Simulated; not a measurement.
# MgF2 (P4_2/mnm): As_F, q = +1

How does the lattice of MgF2 (P4_2/mnm) respond to As_F at charge +1, and which states lie at the filling edge? The model is a cell of 72 host atoms with 1 F taken out and 1 As put in.

Main program and level: unnamed code; plane-wave PAW DFT, PBEsol; relaxation and single points of a defect supercell at fixed charge in a uniform background.

**1. Set-up**

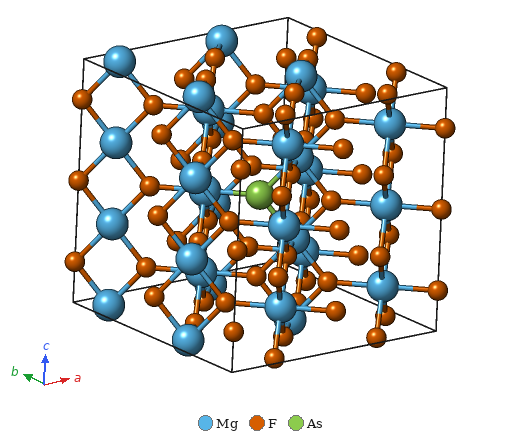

The starting structure, seen slightly off an axis (magnesium blue, fluorine orange, arsenic green). Bonds to atoms that aren't drawn are left out. Some periodic images of atoms are drawn too.

The cell holds 72 atoms: 24 Mg, 47 F and 1 As. Its edges and angles: a = 9.279 Å, b = 9.279 Å, c = 9.191 Å, α = 90.0°, β = 90.0°, γ = 90.0°. It derives from MgF2 (space group P4_2/mnm). Nearest the centre at fractional (0.402, 0.598, 0.500): As28 at 0.00 Å, Mg25 at 1.99 Å, Mg62 at 2.00 Å, Mg68 at 2.00 Å, F48 at 2.58 Å, F35 at 2.82 Å, F9 at 2.82 Å, F29 at 2.82 Å. The cell carries charge +1.

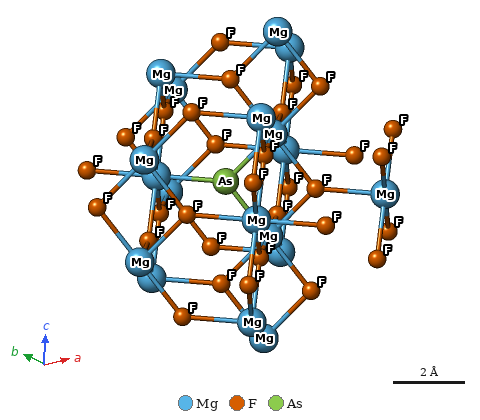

The atoms within 5 Å of the centre.

The host's dielectric constants go in as inputs: (2.03, 2.03, 2.06) for the electrons alone, (5.73, 5.73, 4.84) with the ions, from a response run on this crystal (DFPT, PBEsol) at that run's own cell.

The cell's shortest repeat is 9.2 Å.

The run is spin-polarised, with the moment locked to 1 μB.

**2. Geometry, PBEsol**

Each atom starts 0.05 Å or so off its site in a random direction: a symmetric start keeps its symmetry, and would miss off-centre moves and Jahn–Teller distortions. Forces are taken at one point at (¼, ¼, ¼). The cell holds 1 electron fewer than the neutral one, with a uniform background that keeps it neutral on the whole. The electron count is odd, so at least one spin is unpaired; this run locks the moment at 1 μB.

The input, qp1_M1.relax/input.yaml:

```yaml
crystal:
  lattice:
    - [9.27873723, 0.0, 0.0]
    - [0.0, 9.27873723, 0.0]
    - [0.0, 0.0, 9.19092355]
  atoms:
    - { symbol: Mg, position: [0.25, 0.25, 0.16666667] }
    - { symbol: Mg, position: [0.0, 0.0, 0.0] }
    - { symbol: F, position: [0.34826869, 0.34826869, 0.0] }
    - { symbol: F, position: [0.40173131, 0.09826869, 0.16666667] }
    - { symbol: F, position: [0.15173131, 0.15173131, 0.0] }
    - { symbol: F, position: [0.09826869, 0.40173131, 0.16666667] }
    - { symbol: Mg, position: [0.25, 0.25, 0.5] }
    - { symbol: Mg, position: [0.0, 0.0, 0.33333333] }
    - { symbol: F, position: [0.34826869, 0.34826869, 0.33333333] }
    - { symbol: F, position: [0.40173131, 0.09826869, 0.5] }
    - { symbol: F, position: [0.15173131, 0.15173131, 0.33333333] }
    - { symbol: F, position: [0.09826869, 0.40173131, 0.5] }
    - { symbol: Mg, position: [0.25, 0.25, 0.83333333] }
    - { symbol: Mg, position: [0.0, 0.0, 0.66666667] }
    - { symbol: F, position: [0.34826869, 0.34826869, 0.66666667] }
    - { symbol: F, position: [0.40173131, 0.09826869, 0.83333333] }
    - { symbol: F, position: [0.15173131, 0.15173131, 0.66666667] }
    - { symbol: F, position: [0.09826869, 0.40173131, 0.83333333] }
    - { symbol: Mg, position: [0.25, 0.75, 0.16666667] }
    - { symbol: Mg, position: [0.0, 0.5, 0.0] }
    - { symbol: F, position: [0.34826869, 0.84826869, 0.0] }
    - { symbol: F, position: [0.40173131, 0.59826869, 0.16666667] }
    - { symbol: F, position: [0.15173131, 0.65173131, 0.0] }
    - { symbol: F, position: [0.09826869, 0.90173131, 0.16666667] }
    - { symbol: Mg, position: [0.25, 0.75, 0.5] }
    - { symbol: Mg, position: [0.0, 0.5, 0.33333333] }
    - { symbol: F, position: [0.34826869, 0.84826869, 0.33333333] }
    - { symbol: As, position: [0.40173131, 0.59826869, 0.5] }
    - { symbol: F, position: [0.15173131, 0.65173131, 0.33333333] }
    - { symbol: F, position: [0.09826869, 0.90173131, 0.5] }
    - { symbol: Mg, position: [0.25, 0.75, 0.83333333] }
    - { symbol: Mg, position: [0.0, 0.5, 0.66666667] }
    - { symbol: F, position: [0.34826869, 0.84826869, 0.66666667] }
    - { symbol: F, position: [0.40173131, 0.59826869, 0.83333333] }
    - { symbol: F, position: [0.15173131, 0.65173131, 0.66666667] }
    - { symbol: F, position: [0.09826869, 0.90173131, 0.83333333] }
    - { symbol: Mg, position: [0.75, 0.25, 0.16666667] }
    - { symbol: Mg, position: [0.5, 0.0, 0.0] }
    - { symbol: F, position: [0.84826869, 0.34826869, 0.0] }
    - { symbol: F, position: [0.90173131, 0.09826869, 0.16666667] }
    - { symbol: F, position: [0.65173131, 0.15173131, 0.0] }
    - { symbol: F, position: [0.59826869, 0.40173131, 0.16666667] }
    - { symbol: Mg, position: [0.75, 0.25, 0.5] }
    - { symbol: Mg, position: [0.5, 0.0, 0.33333333] }
    - { symbol: F, position: [0.84826869, 0.34826869, 0.33333333] }
    - { symbol: F, position: [0.90173131, 0.09826869, 0.5] }
    - { symbol: F, position: [0.65173131, 0.15173131, 0.33333333] }
    - { symbol: F, position: [0.59826869, 0.40173131, 0.5] }
    - { symbol: Mg, position: [0.75, 0.25, 0.83333333] }
    - { symbol: Mg, position: [0.5, 0.0, 0.66666667] }
    - { symbol: F, position: [0.84826869, 0.34826869, 0.66666667] }
    - { symbol: F, position: [0.90173131, 0.09826869, 0.83333333] }
    - { symbol: F, position: [0.65173131, 0.15173131, 0.66666667] }
    - { symbol: F, position: [0.59826869, 0.40173131, 0.83333333] }
    - { symbol: Mg, position: [0.75, 0.75, 0.16666667] }
    - { symbol: Mg, position: [0.5, 0.5, 0.0] }
    - { symbol: F, position: [0.84826869, 0.84826869, 0.0] }
    - { symbol: F, position: [0.90173131, 0.59826869, 0.16666667] }
    - { symbol: F, position: [0.65173131, 0.65173131, 0.0] }
    - { symbol: F, position: [0.59826869, 0.90173131, 0.16666667] }
    - { symbol: Mg, position: [0.75, 0.75, 0.5] }
    - { symbol: Mg, position: [0.5, 0.5, 0.33333333] }
    - { symbol: F, position: [0.84826869, 0.84826869, 0.33333333] }
    - { symbol: F, position: [0.90173131, 0.59826869, 0.5] }
    - { symbol: F, position: [0.65173131, 0.65173131, 0.33333333] }
    - { symbol: F, position: [0.59826869, 0.90173131, 0.5] }
    - { symbol: Mg, position: [0.75, 0.75, 0.83333333] }
    - { symbol: Mg, position: [0.5, 0.5, 0.66666667] }
    - { symbol: F, position: [0.84826869, 0.84826869, 0.66666667] }
    - { symbol: F, position: [0.90173131, 0.59826869, 0.83333333] }
    - { symbol: F, position: [0.65173131, 0.65173131, 0.66666667] }
    - { symbol: F, position: [0.59826869, 0.90173131, 0.83333333] }
  host:
    repeats: [2, 2, 3]
    atoms:
      - { symbol: Mg, position: [0.5, 0.5, 0.5] }
      - { symbol: Mg, position: [0.0, 0.0, 0.0] }
      - { symbol: F, position: [0.69653738, 0.69653738, 0.0] }
      - { symbol: F, position: [0.80346262, 0.19653738, 0.5] }
      - { symbol: F, position: [0.30346262, 0.30346262, 0.0] }
      - { symbol: F, position: [0.19653738, 0.80346262, 0.5] }
total_charge: 1
basis:
  ecutwfc: 420
  xc_grid: 2
hamiltonian:
  xc: pbesol
  pseudopotentials: { kind: paw, paw: { folder: soft_1 }, xc_functional: pbe }
kpoints:
  mp_grid: { grid: [1, 1, 1], shift: [0.25, 0.25, 0.25] }
magnetization:
  spin_polarized: true
  initial_magnetization: 1
  spin_locking: { lock_magnetization: hard }
scf:
  occupations: { method: fixed }
  max_iter: 80
output:
  forces: true
  charged_corrections:
    epsilon: [2.03, 2.03, 2.06]
    static_epsilon: [5.73, 5.73, 4.84]
    defect_position: [0.401731, 0.598269, 0.5]
relax:
  f_tol: 0.02
  max_steps: 80
  random_displacement: { amplitude: 0.05, seed: 1498 }
checkpoint:
  write: "../qp1_M1.relax.run"
  compress: false
  write_wavefunctions: true
  write_every: 100000
```

Run with:

```console
dft run input.yaml --threads 4 --pin off --max-ram 15073MiB --backend cpu --events-out ev --progress --plain --runs-dir out
```

Numbers of over 12 decimals in the logs are rounded to 6 here.

Output:

```text
[... repeated set-up lines and file paths are left out, and long positions are rounded to six places ...]
Engine: dft, aarch64-unknown-linux-gnu
Pseudopotentials: kind: paw
Pseudopotential: Mg, paw, valence charge 10, recommended cutoff 420 eV (normal), soft_1/Mg.paw
Pseudopotential: F, paw, valence charge 7, recommended cutoff 420 eV (normal), soft_1/F.paw
Pseudopotential: As, paw, valence charge 15, recommended cutoff 420 eV (normal), soft_1/As.paw
Functional definition: PBEsol
  exchange = pbesol_x
  correlation = pbesol_c
Crystal: 72 atoms, lattice volume = 791.292 Å³
Basis set: ecut = 420 eV, 15483 PW (Γ), exchange–correlation on 128×128×128 points (8 copies of the dense FFT grid, shifted against one another)
Bands: 364, of which v1, the nominal top of the filled ones, is band 292 counted from 1 (291 counted from 0)
Symmetry: 1 space group operations
k-points: 1
Non-local potential: Mg, projectors of the file, l = 0: 3, l = 1: 2, l = 2: 1
Non-local potential: F, projectors of the file, l = 0: 2, l = 1: 2, l = 2: 1
Non-local potential: As, projectors of the file, l = 0: 2, l = 1: 2, l = 2: 3, l = 3: 1
PAW form: soft (Blöchl's): semilocal exchange-correlation on the pseudo side does not see the compensation charge
PAW frozen core: Mg, regenerated for the run's functional, and the local potential with it (the file was generated under x = pbe(κ = 0.804, μ = 0.219515), c = pbe(β = 0.066725))
PAW frozen core: F, regenerated for the run's functional, and the local potential with it (the file was generated under x = pbe(κ = 0.804, μ = 0.219515), c = pbe(β = 0.066725))
PAW frozen core: As, regenerated for the run's functional, and the local potential with it (the file was generated under x = pbe(κ = 0.804, μ = 0.219515), c = pbe(β = 0.066725))
PAW one-centre angular grid: Mg, 110 points (default); XC on 64 Gauss nodes
PAW one-centre angular grid: F, 110 points (default); XC on 64 Gauss nodes
PAW one-centre angular grid: As, 590 points (default); XC on 64 Gauss nodes
Initial density: superposition of atomic densities (chi_scale 0.1, normalization cell, long waves kept (reshape's long-wave potential 1.00 eV rms))
Starting moments: Σ|m| = 1 μB on 72 of 72 sites
Initial wavefunctions: pseudopotential atomic-orbital guess
Functional: x = pbesol(κ = 0.804, μ = 0.123457), c = pbesol(β = 0.046)
SCF iter   1: F=—  HF=-88486.422370 eV  |F-HF|=—  |Δ(HF+E_count)|=         —  Δρ=7.13e-2 (↑6.74e-2 ↓7.13e-2)  dr2=1.92e2  dr2_m=2.02e-1  M=1.000 μB ∫|m|=1.049 μB  β_m=0.30  ethr=3.10e-3  ⟨swp⟩=6.0  Hψ=2182  notcnv=0  defer=138
preconditioner: auto → Resta (q_TF=auto, 2.593 Å⁻¹)  ε∞=3.1  [insulator: Δε(μ)=0.044 eV  Ē_g=17.696 eV  n_scr=250 (ndim 8)  ℏωp=25.8 eV  f_vac=0.004  ε∞_Penn≈3.1]
spin=Collinear: Resta preconditioning applied to the charge; magnetization (m = ρ↑ − ρ↓) channel mixes plain (no charge-response kernel on spin).
SCF iter   2: F=—  HF=-88448.390912 eV  |F-HF|=—  |Δ(HF+E_count)|=    3.80e1  Δρ=4.00e-2 (↑3.74e-2 ↓4.00e-2)  dr2=5.14e1  dr2_m=1.17e-1  M=1.000 μB ∫|m|=1.053 μB  β_m=0.40  ethr=3.10e-3  ⟨swp⟩=3.0  Hψ=1328  notcnv=0  defer=140
SCF iter   3: F=—  HF=-88437.316770 eV  |F-HF|=—  |Δ(HF+E_count)|=    1.11e1  Δρ=2.12e-2 (↑1.91e-2 ↓2.12e-2)  dr2=1.05e1  dr2_m=2.16e-1  M=1.000 μB ∫|m|=1.138 μB  β_m=0.46  ethr=3.10e-3  ⟨swp⟩=3.0  Hψ=1328  notcnv=0  defer=140
SCF iter   4: F=—  HF=-88435.469234 eV  |F-HF|=—  |Δ(HF+E_count)|=    1.85e0  Δρ=1.02e-2 (↑9.35e-3 ↓1.02e-2)  dr2=3.14e0  dr2_m=7.00e-2  M=1.000 μB ∫|m|=1.108 μB  β_m=0.65  ethr=1.80e-3  ⟨swp⟩=2.0  Hψ=1173  notcnv=0  defer=141
SCF iter   5: F=—  HF=-88434.827599 eV  |F-HF|=—  |Δ(HF+E_count)|=   6.42e-1  Δρ=2.38e-3 (↑2.22e-3 ↓2.38e-3)  dr2=1.65e-1  dr2_m=8.63e-4  M=1.000 μB ∫|m|=1.080 μB  β_m=0.68  ethr=5.39e-4  ⟨swp⟩=3.0  Hψ=1658  notcnv=0  defer=141
SCF iter   6: F=—  HF=-88434.833964 eV  |F-HF|=—  |Δ(HF+E_count)|=   6.37e-3  Δρ=4.81e-3 (↑4.81e-3 ↓1.77e-3)  dr2=2.69e-1  dr2_m=3.16e-2  M=1.000 μB ∫|m|=1.306 μB  β_m=0.68  ethr=2.83e-5  ⟨swp⟩=3.0  Hψ=1178  notcnv=0  defer=141
SCF iter   7: F=—  HF=-88434.858075 eV  |F-HF|=—  |Δ(HF+E_count)|=   2.41e-2  Δρ=4.13e-3 (↑1.70e-3 ↓4.13e-3)  dr2=2.41e-1  dr2_m=1.62e-2  M=1.000 μB ∫|m|=1.272 μB  β_m=0.58  ethr=2.83e-5  ⟨swp⟩=3.0  Hψ=888  notcnv=0  defer=141
SCF iter   8: F=—  HF=-88434.896161 eV  |F-HF|=—  |Δ(HF+E_count)|=   3.81e-2  Δρ=3.37e-3 (↑3.37e-3 ↓3.30e-3)  dr2=6.44e-2  dr2_m=6.57e-2  M=1.000 μB ∫|m|=1.682 μB  β_m=0.79  ethr=2.83e-5  ⟨swp⟩=3.0  Hψ=887  notcnv=0  defer=141
SCF iter   9: F=—  HF=-88434.948521 eV  |F-HF|=—  |Δ(HF+E_count)|=   5.24e-2  Δρ=3.02e-3 (↑3.02e-3 ↓2.48e-3)  dr2=6.14e-2  dr2_m=4.16e-2  M=1.000 μB ∫|m|=1.769 μB  β_m=0.90  ethr=1.10e-5  ⟨swp⟩=3.0  Hψ=939  notcnv=0  defer=141
SCF iter  10: F=—  HF=-88434.997484 eV  |F-HF|=—  |Δ(HF+E_count)|=   4.90e-2  Δρ=1.48e-3 (↑1.48e-3 ↓1.37e-3)  dr2=3.72e-2  dr2_m=4.25e-3  M=1.000 μB ∫|m|=1.753 μB  β_m=0.68  ethr=1.05e-5  ⟨swp⟩=3.5  Hψ=1325  notcnv=0  defer=141
SCF iter  11: F=—  HF=-88434.991283 eV  |F-HF|=—  |Δ(HF+E_count)|=   6.20e-3  Δρ=1.44e-3 (↑1.44e-3 ↓4.31e-4)  dr2=1.05e-2  dr2_m=5.82e-3  M=1.000 μB ∫|m|=1.791 μB  β_m=0.66  ethr=6.37e-6  ⟨swp⟩=3.0  Hψ=982  notcnv=0  defer=141
[...]
relax step  10: F+E_penalty+E_count = -88441.90128554 eV  Δ(F+E_penalty+E_count) = -8.204e-3 eV  max|allowed force component| = 6.513e-1 eV/Å  Δτ_max = 0.1932 Å  (7 SCF iters, dr2 threshold 6.79e-5 eV, accepted)
relax step  11: F+E_penalty+E_count = -88442.01117220 eV  Δ(F+E_penalty+E_count) = -1.099e-1 eV  max|allowed force component| = 1.866e-1 eV/Å  Δτ_max = 0.0803 Å  (6 SCF iters, dr2 threshold 1.00e-4 eV, accepted)
relax step  12: F+E_penalty+E_count = -88442.07836089 eV  Δ(F+E_penalty+E_count) = -6.719e-2 eV  max|allowed force component| = 2.058e-1 eV/Å  Δτ_max = 0.2000 Å  (8 SCF iters, dr2 threshold 2.86e-6 eV, accepted)
relax step  13: F+E_penalty+E_count = -88442.08695364 eV  Δ(F+E_penalty+E_count) = -8.593e-3 eV  max|allowed force component| = 1.377e-1 eV/Å  Δτ_max = 0.0673 Å  (7 SCF iters, dr2 threshold 3.48e-6 eV, accepted)
relax step  14: F+E_penalty+E_count = -88442.08998834 eV  Δ(F+E_penalty+E_count) = -3.035e-3 eV  max|allowed force component| = 4.712e-2 eV/Å  Δτ_max = 0.0337 Å  (5 SCF iters, dr2 threshold 8.50e-6 eV, accepted)
relax step  15: F+E_penalty+E_count = -88442.09138566 eV  Δ(F+E_penalty+E_count) = -1.397e-3 eV  max|allowed force component| = 2.194e-2 eV/Å  Δτ_max = 0.0090 Å  (6 SCF iters, accepted)
[...]
relax step  16: F+E_penalty+E_count = -88442.09146929 eV  Δ(F+E_penalty+E_count) = -8.363e-5 eV  max|allowed force component| = 2.294e-3 eV/Å  Δτ_max = 0.0028 Å  (5 SCF iters, accepted)
NSCF: frozen V_eff on 1 k-points
the band table was solved once a step of the walk had ended and its energy, with any forces and stress, was formed, with the checks that follow a solve (2997 applications of the Hamiltonian). They found nothing against the state; [...]
SCF converged after 5 iterations
Magnetization: 1.0000 μB (292.0000 up, 291.0000 down)
Absolute magnetization: 1.0627 μB (∫|ρ↑−ρ↓|, with the PAW one-centre terms)
Spin contamination: 0.0024 ħ² per cell (⟨S²⟩ above its minimum at these occupations)
Per-site moments (μB) at R_I (Å): [(5.6160800118236387e-5, 0.815233), (5.913926856969939e-6, 0.813776), (0.00019503, 0.819399), [... 69 left out ...]
Free energy (F): -88442.091469 eV
Harris-Foulkes:  -88442.091469 eV  (|F-HF|=2.66e-9)
Internal energy: -88442.091469 eV  (E = F + TS)
E sigma→0 (E₀):  -88442.091469 eV
Fermi energy:    5.780553 (↑ 5.543117, ↓ 5.780553) eV
--- Per-component energies (eV) ---
  E_band       = -9987.599331
  E_kinetic    = 11147.008036
  E_local      = -67313.813766  (includes V_loc(G=0)·N_el)
  E_nonlocal   = 8407.237024
  E_hartree    = 23926.124087
  E_xc         = -4296.991173
  E_vxc        = -5533.646923  (∫ρ·V_xc dr)
  E_paw        = -18244.269477  (= ΣΔE_a)
  E_vpaw       = -4546.661930  (= ΣTr[D̂ρ^β])
  E_aug_tail   = 0.028589  (compensation charges beyond the density's cutoff)
  E_ewald      = -42071.788721
  E_core_change = 4.373931  (= ΣΔE_core)
  E_smearing   = -0.000000  (= −TS)
  E_closure    = 0.000000  (closes the sum)
  E_deformation_potential = 13.130461  (in the stress; not in F)
  Σ components = -88442.091469   (vs F -88442.091469, Δ=0.00e0)
--- Forces (eV/Å), atoms counted from 1 ---
  atom   1  Mg     0.00072070     0.00010946     0.00157064
  atom   2  Mg     0.00061938    -0.00010425     0.00017232
  [... 12 atoms left out ...]
  atom  15  F     -0.00077511    -0.00054210     0.00038956
  [... 9 atoms left out ...]
  atom  25  Mg     0.00018300     0.00118457    -0.00056277
  [... 2 atoms left out ...]
  atom  28  As    -0.00039147     0.00008005     0.00046051
  atom  29  F     -0.00071954    -0.00041740    -0.00045558
  [... 3 atoms left out ...]
  atom  33  F      0.00034694     0.00016907     0.00023562
  [... 1 atom left out ...]
  atom  35  F      0.00015212    -0.00005427     0.00052976
  [... 12 atoms left out ...]
  atom  48  F     -0.00024260    -0.00065853    -0.00041628
  [... 13 atoms left out ...]
  atom  62  Mg    -0.00005292     0.00044852     0.00068705
  [... 5 atoms left out ...]
  atom  68  Mg     0.00056950    -0.00009692    -0.00079530
  [... 2 atoms left out ...]
  atom  71  F      0.00109286     0.00118775     0.00095346
  [... 1 atom left out ...]
  max |Σ_I F_I| component: 1.03e-4 eV/Å
--- Charged-cell corrections in eV (Makov–Payne, q = +1.000 e, ε = [5.730, 5.730, 4.840]) ---
  F (periodic)     = -88442.091469  (uncorrected; the corrections below are reported, never added to it)
  E_corr1          = +0.406973  (monopole, q²α_M/2ε̄L, of the cell on which ε is isotropic)
  F Makov-Payne    = -88441.684497  (F + E_corr1; no measured alignment; for a localised charge, not one spread in a band: unchecked)
  no potential alignment in this run, which stands beside a crystal: run the host's input off dft write-host-input, and read the two finished runs by dft place-levels (neither reads a slab, a wire or a sheet, whose cell leaves a vacuum)
--- Band table (eV) ---
  k-point 0 ↑: bands = ["-68.2632", "-68.2107", "-68.2100", "-68.1018", [... 356 left out ...] "18.0016", "18.0733", "18.1136", "18.1634"]
  k-point 0 ↓: bands = ["-68.2633", "-68.2107", "-68.2100", "-68.0956", [... 356 left out ...] "18.0092", "18.0978", "18.1302", "18.1799"]
--- Relaxed structure (16 steps of the walk, 16 accepted, 0 SCFs on fresh bases) ---
  F+E_penalty+E_count = -88442.09146929 eV   max|allowed force component| = 2.294e-3 eV/Å
  atoms:
    - { symbol: Mg, position: [0.249121, 0.246350, 0.164623] }
    - { symbol: Mg, position: [0.001877, -0.003218, -0.000128] }
    [... 12 atoms left out ...]
    - { symbol: F, position: [0.367081, 0.323546, 0.671943] }
    [... 9 atoms left out ...]
    - { symbol: Mg, position: [0.224685, 0.798567, 0.500147] }
    [... 2 atoms left out ...]
    - { symbol: As, position: [0.332978, 0.567540, 0.499514] }
    - { symbol: F, position: [0.122723, 0.678536, 0.323221] }
    [... 3 atoms left out ...]
    - { symbol: F, position: [0.347543, 0.852517, 0.667017] }
    [... 1 atom left out ...]
    - { symbol: F, position: [0.122713, 0.678612, 0.676562] }
    [... 12 atoms left out ...]
    - { symbol: F, position: [0.618293, 0.401780, 0.499958] }
    [... 13 atoms left out ...]
    - { symbol: Mg, position: [0.523896, 0.473024, 0.320774] }
    [... 5 atoms left out ...]
    - { symbol: Mg, position: [0.523823, 0.473316, 0.678968] }
    [... 2 atoms left out ...]
    - { symbol: F, position: [0.648610, 0.647159, 0.664184] }
    [... 1 atom left out ...]
```

Elapsed: 11 min, on 4 threads of Arm Neoverse V1, shared host; peak memory 3.2 GiB.

(Part 1 of 2 ends here.)

[Logs are printed without paths, hosts, clocks, repeated set-up lines and the standing remarks that a program may print on its own settings, such as how far it seeks lower states.]

[Hosts, paths, dates, database ids (printed as entryN), source tags and the programs' standing remarks are cut or masked in the printed files.]

[A defect's name tells the site on which it was built; relaxed atoms can leave that site.]

[For some hosts the program warned that the k-mesh of the response run may be too coarse for force constants and the static dielectric constant; such warnings are not shown here.]
